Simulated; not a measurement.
# Ionisation of Er: one atom, several choices of relativity

How much does the choice of relativity matter for taking an electron from Er? Both Er ([Xe] 4f12 6s2) and Er⁺ ([Xe] 4f12 6s1) are run for each choice.

Method: Kohn-Sham, PBE, spin-unpolarised, spherical densities. Code: a radial shooting solver on a logarithmic mesh, Libxc functionals.

2 further runs of the same task are left out: 1 that didn't finish, 1 set aside as unsound or not needed.

## (1) Starting point

- element: erbium (Z = 68)
- charge: 0
- electrons: 68
- configuration: [Xe] 4f12 6s2
- ion: Er⁺, [Xe] 4f12 6s1
- choices: non-relativistic; scalar-relativistic; Dirac, 2j+1 shares; Dirac, low j first; scalar-relativistic, finite nucleus; Dirac, 2j+1 shares, finite nucleus; Dirac, c × 10; Dirac, c × 5

## (2) non-relativistic: Er

Settings of this run:

```text
Z 68
configuration [Xe] 4f12 6s2 5d0 6p0
relativity non-relativistic
functional pbe,pbe
spin unpolarised
nucleus point
```

The run is started by

```bash
$ python run_ks.py task.json out
```

This one command runs every case of the session in turn.

## (3) non-relativistic: Er⁺

Settings of this run:

```text
Z 68
configuration [Xe] 4f12 6s1
relativity non-relativistic
functional pbe,pbe
spin unpolarised
nucleus point
```

## (4) scalar-relativistic: Er

Settings of this run:

```text
Z 68
configuration [Xe] 4f12 6s2 5d0 6p0
relativity scalar-relativistic
functional pbe,pbe
spin unpolarised
nucleus point
c 137.035999084
```

## (5) scalar-relativistic: Er⁺

Settings of this run:

```text
Z 68
configuration [Xe] 4f12 6s1
relativity scalar-relativistic
functional pbe,pbe
spin unpolarised
nucleus point
c 137.035999084
```

## (6) Dirac, 2j+1 shares: Er

Settings of this run:

```text
Z 68
configuration [Xe] 4f12 6s2 5d0 6p0
relativity Dirac
functional pbe,pbe
spin unpolarised
j_filling average
nucleus point
c 137.035999084
```

## (7) Dirac, 2j+1 shares: Er⁺

Settings, as their differences from step 6:

```diff
@@ -1,3 +1,3 @@
 Z 68
-configuration [Xe] 4f12 6s2 5d0 6p0
+configuration [Xe] 4f12 6s1
 relativity Dirac
```

## (8) Dirac, low j first: Er

Settings of this run:

```text
Z 68
configuration [Xe] 4f12 6s2 5d0 6p0
relativity Dirac
functional pbe,pbe
spin unpolarised
j_filling energy
nucleus point
c 137.035999084
```

## (9) Dirac, low j first: Er⁺

Settings, as their differences from step 8:

```diff
@@ -1,3 +1,3 @@
 Z 68
-configuration [Xe] 4f12 6s2 5d0 6p0
+configuration [Xe] 4f12 6s1
 relativity Dirac
```

## (10) scalar-relativistic, finite nucleus: Er

Settings of this run:

```text
Z 68
configuration [Xe] 4f12 6s2 5d0 6p0
relativity scalar-relativistic
functional pbe,pbe
spin unpolarised
nucleus finite rms 5.2516 fm
c 137.035999084
```

## (11) scalar-relativistic, finite nucleus: Er⁺

Settings of this run:

```text
Z 68
configuration [Xe] 4f12 6s1
relativity scalar-relativistic
functional pbe,pbe
spin unpolarised
nucleus finite rms 5.2516 fm
c 137.035999084
```

## (12) Dirac, 2j+1 shares, finite nucleus: Er

Settings of this run:

```text
Z 68
configuration [Xe] 4f12 6s2 5d0 6p0
relativity Dirac
functional pbe,pbe
spin unpolarised
j_filling average
nucleus finite rms 5.2516 fm
c 137.035999084
```

## (13) Dirac, 2j+1 shares, finite nucleus: Er⁺

Settings, as their differences from step 12:

```diff
@@ -1,3 +1,3 @@
 Z 68
-configuration [Xe] 4f12 6s2 5d0 6p0
+configuration [Xe] 4f12 6s1
 relativity Dirac
```

## (14) Dirac, c × 10: Er

Settings of this run:

```text
Z 68
configuration [Xe] 4f12 6s2 5d0 6p0
relativity Dirac
functional pbe,pbe
spin unpolarised
j_filling average
nucleus point
c 1370.35999
```

## (15) Dirac, c × 10: Er⁺

Settings of this run:

```text
Z 68
configuration [Xe] 4f12 6s1
relativity Dirac
functional pbe,pbe
spin unpolarised
j_filling average
nucleus point
c 1370.35999
```

## (16) Dirac, c × 5: Er

Settings of this run:

```text
Z 68
configuration [Xe] 4f12 6s2 5d0 6p0
relativity Dirac
functional pbe,pbe
spin unpolarised
j_filling average
nucleus point
c 685.18
```

## (17) Dirac, c × 5: Er⁺

Settings of this run:

```text
Z 68
configuration [Xe] 4f12 6s1
relativity Dirac
functional pbe,pbe
spin unpolarised
j_filling average
nucleus point
c 685.18
```

What does the calculation give? Wanted: for each run, relativity; E(Er); Δ-SCF; −ε(HOMO); <r> HOMO; error.

The runs gave:

```csv
relativity,E(Er) (hartree),Δ-SCF (eV),−ε(HOMO) (eV),<r> HOMO (bohr),error (eV),"time, both runs"
non-relativistic,-12501.7249,5.920,3.550,4.322,-0.19,0.33 s
scalar-relativistic,-13086.3687,6.383,3.139,0.8328,+0.27,0.41 s
"Dirac, 2j+1 shares",-13099.7171,6.386,2.662,0.8447,+0.28,0.44 s
"Dirac, low j first",-13099.7511,6.385,2.601,0.8460,+0.28,0.44 s
"scalar-relativistic, finite nucleus",-13085.0344,6.382,3.142,0.8328,+0.27,0.39 s
"Dirac, 2j+1 shares, finite nucleus",-13098.3732,6.385,2.664,0.8447,+0.28,0.4 s
"Dirac, c × 10",-12506.9970,5.924,3.552,4.320,-0.18,0.41 s
"Dirac, c × 5",-12522.8862,5.935,3.558,4.312,-0.17,0.4 s
```

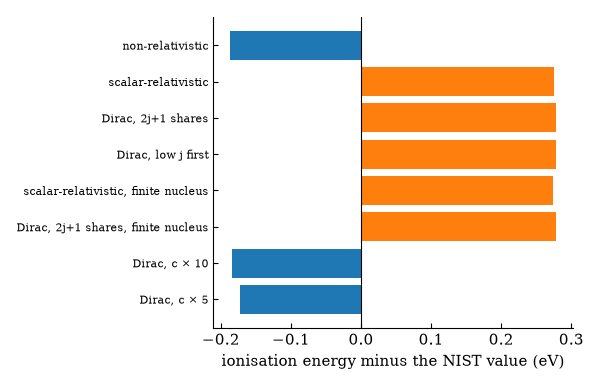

Each choice against the tabulated value.

**Reading.** The NIST Atomic Spectra Database lists 6.108 eV (measured). The smallest miss is that of non-relativistic (-0.19 eV), the largest that of Dirac, 2j+1 shares (+0.28 eV). A non-relativistic run comes nearest only by cancelling errors. Runs with a scaled speed of light are not ranked. The ionisation energies span 0.47 eV, the total energies of Er 16273 eV (scaled speeds of light included): most of the change in the total cancels in the difference. From the non-relativistic level to Dirac, 2j+1 shares, finite nucleus the 1s level goes from -53427 to -57294 eV and the ionisation energy moves by +0.47 eV. Levels marked c × scale the speed of light and are no model of nature. Spin polarisation and multiplet splitting of open shells are left out at every level. The highest level changes shell from one choice to another, so −ε(HOMO) and Δ-SCF need not concern the same electron.

**Sources of the measured values.**

From NIST Atomic Spectra Database: ionisation energy of Er 6.1077 ± 0.001 eV.

Cost: 16 timed runs behind this took 0.15 to 0.24 s of wall time each (median 0.2 s), on one thread of Intel Xeon Platinum 8375C. The hosts were shared, so the times are rough.
